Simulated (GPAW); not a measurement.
# SnS₂ and SnSe₂ side by side

SnS₂ and SnSe₂ in single layers of one structure, both computed with PBE in GPAW. They differ in one element alone, S and Se, which stand in one column of the periodic table. Each panel has its zero at its own valence-band top.

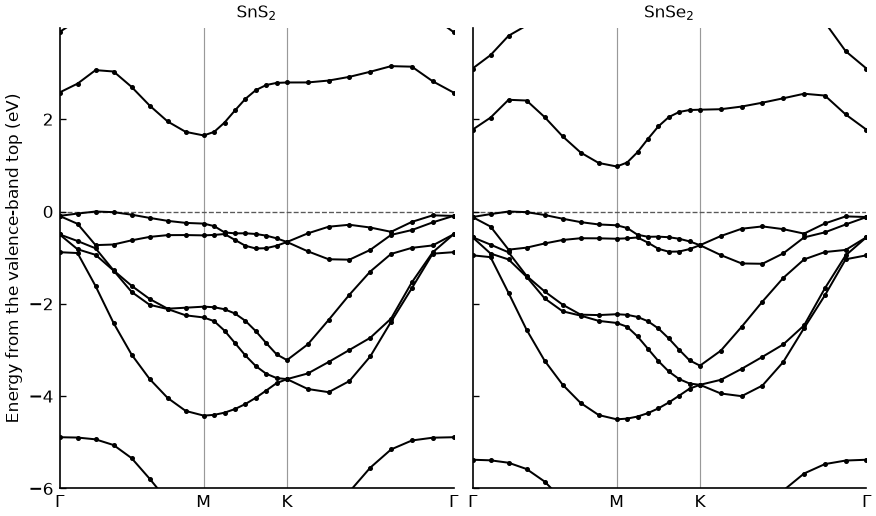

| compound | a (Å) | gap on the path (eV) | kind | valence top | conduction bottom |
| --- | --- | --- | --- | --- | --- |
| SnS₂ | 3.64 | 1.65 | indirect | between Γ and M (about 25 % of the way from Γ) | M |
| SnSe₂ | 3.81 | 0.98 | indirect | between Γ and M (about 25 % of the way from Γ) | M |

From SnS₂ to SnSe₂ the gap falls, from 1.65 to 0.98 eV. Both gaps are indirect on this path. Spin–orbit coupling is left out, which matters most for the heaviest of them.

Measured cost of this study's runs, whether or not they are used above (GPAW, PBE, 3 atoms, cutoff 450 eV), on shared hosts:

| run | formula | k-mesh | hardware | wall time |
| --- | --- | --- | --- | --- |
| SCF | SnS2 | 9×9×1 | 4 MPI ranks of Arm Neoverse V2 | 7 s |
| bands | SnS2 | – | 4 MPI ranks of Arm Neoverse V2 | 12 s |
| SCF | SnSe2 | 9×9×1 | 4 MPI ranks of Arm Neoverse V1 | 7.8 s |
| bands | SnSe2 | – | 4 MPI ranks of Arm Neoverse V1 | 12 s |

Each time is that of one step. Some steps read the files of earlier runs, which need not all be listed here.
